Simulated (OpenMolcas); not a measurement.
Yb⁴⁺: multiconfigurational calculation

Yb⁴⁺. Computed at this level: state-averaged SS-CASPT2, IPEA shift 0.15, active space 12 electrons in the shell 4f, basis ANO-R2, X2C scalar Hamiltonian, spin-orbit coupling by RASSI with atomic mean-field integrals (OpenMolcas).

**Input file**
```
&GATEWAY
Coord
1

Yb 0.0 0.0 0.0
Basis=ANO-R2
Group=XYZ
NoMove
AngMom=0.0 0.0 0.0
AMFI
&SEWARD
&RASSCF
FileOrb=start.orb
Symmetry=1
Spin=3
nActEl=12 0 0
Inactive=15 12
Ras2=0 7
CIRoot=18 18 1
SDav=21
CIMx=300
Iter=120 100
PrWF=0.3
OrbListing=Nothing
MaxOrb=0
Atom
>>> COPY $Project.JobIph JOB001
&RASSCF
FileOrb=start.orb
Symmetry=1
Spin=1
nActEl=12 0 0
Inactive=15 12
Ras2=0 7
CIRoot=28 28 1
SDav=28
CIMx=300
Iter=120 100
PrWF=0.3
OrbListing=Nothing
MaxOrb=0
Atom
CIOnly
>>> COPY $Project.JobIph JOB002
&RASSI
NrOfJobIphs=2 18 14
1 2 3 4 5 6 7 8 9 10 11 12 13 14 15 16 17 18
1 2 3 4 5 6 7 8 9 10 11 12 13 14
IphNames
JOB001
JOB002
EJob
SpinOrbit
DIPRint=1.0
SOCoupling=1000.0
Subsets=2
MEES
Property=10
'ANGMOM' 1 'ANGMOM' 2 'ANGMOM' 3 'MLTPL  1' 1 'MLTPL  1' 2 'MLTPL  1' 3
'AMFI' 1 'AMFI' 2 'AMFI' 3 'MLTPL  2' 6
SOProperty=3
'ANGMOM' 1 'ANGMOM' 2 'ANGMOM' 3
>>> COPY JOB001 $Project.JobIph
&CASPT2
Multistate=18 1 2 3 4 5 6 7 8 9 10 11 12 13 14 15 16 17 18
Frozen=15 12
IPEA=0.15
MaxIter=60
WThr=0.0 0.3 0.05
PrWF=0.5
NoMix
>>> COPY JOB002 $Project.JobIph
&CASPT2
Multistate=14 1 2 3 4 5 6 7 8 9 10 11 12 13 14
Frozen=15 12
IPEA=0.15
MaxIter=60
WThr=0.0 0.3 0.05
PrWF=0.5
NoMix
```

The file start.orb holds starting orbitals from an earlier step. A driver script formed the levels outside the program, from RASSI's spin-orbit matrix and the CASPT2 energies (for multi-state variants, the effective Hamiltonian), averaged over the components of each term or state. The log and the time are those of the CASPT2 step.

Hardware: 1 CPU thread, shared host.

Run as:
```bash
OMP_NUM_THREADS=1 MOLCAS_MEM=2252 MOLCAS_PROJECT=a pymolcas a.inp > a.log  # once for each step of the input, in one work folder
```

**Log (extracts)**
```
--- CASPT2 ---
Orbital specifications:
      -----------------------

      Symmetry species                           1   2
                                                ag  au
      Frozen orbitals                           15  12
      Inactive orbitals                          0   0
      Active orbitals                            0   7
      Secondary orbitals                        22  20
      Deleted orbitals                           0   0
      Number of basis functions                 37  39
Type of calculation                        MS-CASPT2
      Fock operator                              state-specific
      IPEA shift                                 0.15
      Real shift                                 0.00
      Imaginary shift                            0.00
      The input orbitals will be transformed to quasi-canonical
Reference energy:      -14051.8803457862
      E2 (Non-variational):      -0.4158204082
      E2 (Variational):          -0.4158204081
      Total energy:          -14052.2961661944
      Residual norm:              0.0000000195
      Reference weight:           0.96410
      Contributions to the CASPT2 correlation energy
      Active & Virtual Only:         -0.4158204082
      One Inactive Excited:           0.0000000000
      Two Inactive Excited:           0.0000000000
Reference energy:      -14051.8803457862
      E2 (Non-variational):      -0.4158243907
      E2 (Variational):          -0.4158243906
      Total energy:          -14052.2961701769
      Residual norm:              0.0000000211
      Reference weight:           0.96410
      Contributions to the CASPT2 correlation energy
      Active & Virtual Only:         -0.4158243907
      One Inactive Excited:           0.0000000000
      Two Inactive Excited:           0.0000000000
::    CASPT2 Root  1     Total energy: -14052.29616619
::    CASPT2 Root  2     Total energy: -14052.29617018
::    CASPT2 Root  3     Total energy: -14052.29618011
::    CASPT2 Root  4     Total energy: -14052.29617904
::    CASPT2 Root  5     Total energy: -14052.29618543
::    CASPT2 Root  6     Total energy: -14052.29612980
::    CASPT2 Root  7     Total energy: -14052.29620513
::    CASPT2 Root  8     Total energy: -14052.29617957
::    CASPT2 Root  9     Total energy: -14052.29613380
::    CASPT2 Root 10     Total energy: -14052.29621440
::    CASPT2 Root 11     Total energy: -14052.29624621
::    CASPT2 Root 12     Total energy: -14052.26056353
::    CASPT2 Root 13     Total energy: -14052.26053754
::    CASPT2 Root 14     Total energy: -14052.26055405
::    CASPT2 Root 15     Total energy: -14052.26050096
::    CASPT2 Root 16     Total energy: -14052.26056463
::    CASPT2 Root 17     Total energy: -14052.26054986
::    CASPT2 Root 18     Total energy: -14052.26056811
::    MS-CASPT2 Root  1     Total energy: -14052.29651897
::    MS-CASPT2 Root  2     Total energy: -14052.29644481
::    MS-CASPT2 Root  3     Total energy: -14052.29642599
::    MS-CASPT2 Root  4     Total energy: -14052.29632134
::    MS-CASPT2 Root  5     Total energy: -14052.29623163
::    MS-CASPT2 Root  6     Total energy: -14052.29617192
::    MS-CASPT2 Root  7     Total energy: -14052.29611178
::    MS-CASPT2 Root  8     Total energy: -14052.29607794
::    MS-CASPT2 Root  9     Total energy: -14052.29599457
::    MS-CASPT2 Root 10     Total energy: -14052.29590714
::    MS-CASPT2 Root 11     Total energy: -14052.29578832
::    MS-CASPT2 Root 12     Total energy: -14052.26057208
--- CASPT2 ---
Orbital specifications:
      -----------------------

      Symmetry species                           1   2
                                                ag  au
      Frozen orbitals                           15  12
      Inactive orbitals                          0   0
      Active orbitals                            0   7
      Secondary orbitals                        22  20
      Deleted orbitals                           0   0
      Number of basis functions                 37  39
Type of calculation                        MS-CASPT2
      Fock operator                              state-specific
      IPEA shift                                 0.15
      Real shift                                 0.00
      Imaginary shift                            0.00
      The input orbitals will be transformed to quasi-canonical
Reference energy:      -14051.8354467678
      E2 (Non-variational):      -0.4157576897
      E2 (Variational):          -0.4157576896
      Total energy:          -14052.2512044575
      Residual norm:              0.0000000296
      Reference weight:           0.96458
      Contributions to the CASPT2 correlation energy
      Active & Virtual Only:         -0.4157576897
      One Inactive Excited:           0.0000000000
      Two Inactive Excited:           0.0000000000
Reference energy:      -14051.8354467678
      E2 (Non-variational):      -0.4159142872
      E2 (Variational):          -0.4159142872
      Total energy:          -14052.2513610550
      Residual norm:              0.0000000271
      Reference weight:           0.96455
      Contributions to the CASPT2 correlation energy
      Active & Virtual Only:         -0.4159142872
      One Inactive Excited:           0.0000000000
      Two Inactive Excited:           0.0000000000
::    CASPT2 Root  1     Total energy: -14052.25120446
::    CASPT2 Root  2     Total energy: -14052.25136105
::    CASPT2 Root  3     Total energy: -14052.25126435
::    CASPT2 Root  4     Total energy: -14052.25102712
::    CASPT2 Root  5     Total energy: -14052.25113211
::    CASPT2 Root  6     Total energy: -14052.25113151
::    CASPT2 Root  7     Total energy: -14052.25090841
::    CASPT2 Root  8     Total energy: -14052.25116434
::    CASPT2 Root  9     Total energy: -14052.25198143
::    CASPT2 Root 10     Total energy: -14052.16393021
::    CASPT2 Root 11     Total energy: -14052.16392019
::    CASPT2 Root 12     Total energy: -14052.16392833
::    CASPT2 Root 13     Total energy: -14052.16393602
::    CASPT2 Root 14     Total energy: -14052.16392119
::    MS-CASPT2 Root  1     Total energy: -14052.25218621
::    MS-CASPT2 Root  2     Total energy: -14052.25159104
::    MS-CASPT2 Root  3     Total energy: -14052.25152997
::    MS-CASPT2 Root  4     Total energy: -14052.25138621
::    MS-CASPT2 Root  5     Total energy: -14052.25123445
::    MS-CASPT2 Root  6     Total energy: -14052.25110687
::    MS-CASPT2 Root  7     Total energy: -14052.25104073
::    MS-CASPT2 Root  8     Total energy: -14052.25068505
::    MS-CASPT2 Root  9     Total energy: -14052.25041513
::    MS-CASPT2 Root 10     Total energy: -14052.16399383
::    MS-CASPT2 Root 11     Total energy: -14052.16395734
::    MS-CASPT2 Root 12     Total energy: -14052.16394136
::    MS-CASPT2 Root 13     Total energy: -14052.16389192
::    MS-CASPT2 Root 14     Total energy: -14052.16385064
```

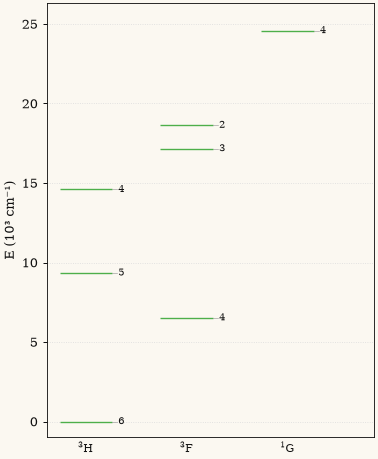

**Figure 1.** Level diagram of Yb⁴⁺. The lowest level is 4f¹² ³H₆. The first excited level, 4f¹² ³F₄, lies at 6,530 cm⁻¹. The ground term spreads over 14,600 cm⁻¹ in the order J = 6, 5, 4, an inverted multiplet. All levels drawn have even parity, so no electric dipole line joins them. The leading LS term holds 80 % of a level on average, 100 % of the ground level. The ground level has g = 1.167. Spin-orbit coupling puts the ground level 7,790 cm⁻¹ below the lowest spin-free term.

| Configuration | Level | E (cm⁻¹) | LS purity (%) |
| --- | --- | --- | --- |
| 4f¹² | ³H₆ | 0 | 100 |
| 4f¹² | ³F₄ | 6,528 | 59 |
| 4f¹² | ³H₅ | 9,343 | 100 |
| 4f¹² | ³H₄ | 14,600 | 58 |
| 4f¹² | ³F₃ | 17,160 | 100 |
| 4f¹² | ³F₂ | 18,630 | 85 |
| 4f¹² | ¹G₄ | 24,590 | 56 |

**Summary**

| quantity | value |
| --- | --- |
| outcome | converged; degenerate states are split by up to 236 cm⁻¹ |
| lowest level | 4f¹² ³H₆ |
| first excited level | 4f¹² ³F₄, 6,528 cm⁻¹ (measured: 6,112) |
| energy of the lowest spin-free term | −14052.29618 hartree |
| energy of the lowest spin-orbit level | −14052.33166 hartree |
| CASPT2 correlation energy | −0.4158 hartree |
| largest spread among components of a term | 235.5 cm⁻¹ |
| lowest reference weight | 0.964 |
| wall time | 9 s |

**Notes**

The components of ¹G, which symmetry makes degenerate, are split by 236 cm⁻¹ in CASPT2. This is an artefact; the levels of such states rest on averages and are uncertain by about as much. The run is of multi-state type; this report uses its single-state energies. Limits: only configurations of the active space are included; spin-free states above about 37,000 cm⁻¹ are left out of the spin-orbit step.
